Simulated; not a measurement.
# The crystal structure of LiAu

LiAu, cubic, space group Pm3̄m (No. 221), with a = 3.058 Å. Cell and atoms were relaxed with PBEsol.

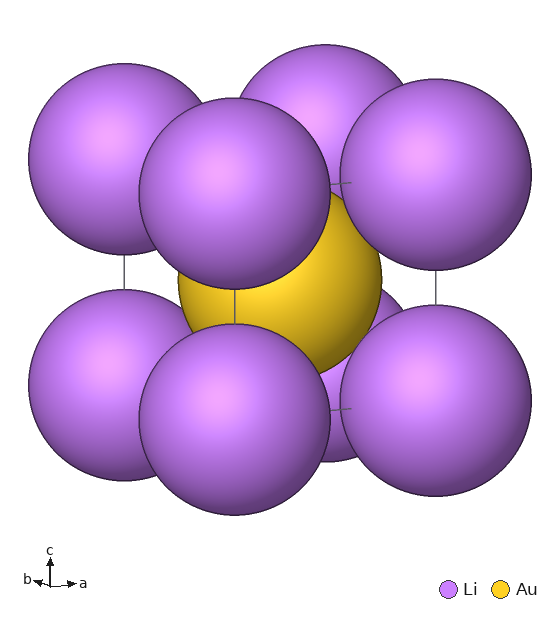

Balls are drawn so that nearest neighbours touch.

Around each Li lie eight Au, at the corners of a regular cube, 2.65 Å away. Around each Au lie eight Li, at the corners of a regular cube, 2.65 Å away.

The conventional cell holds 1 formula unit in 28.6 Å³, which makes a density of 11.84 g/cm³. Whether LiAu takes this structure at room conditions isn't tested here.

Measured cost: 6 s on 4 threads of Arm Neoverse N1, shared host (cell relaxation, PBEsol, LiAu, 2 atoms, k-mesh 12×12×12, cutoff 420 eV).
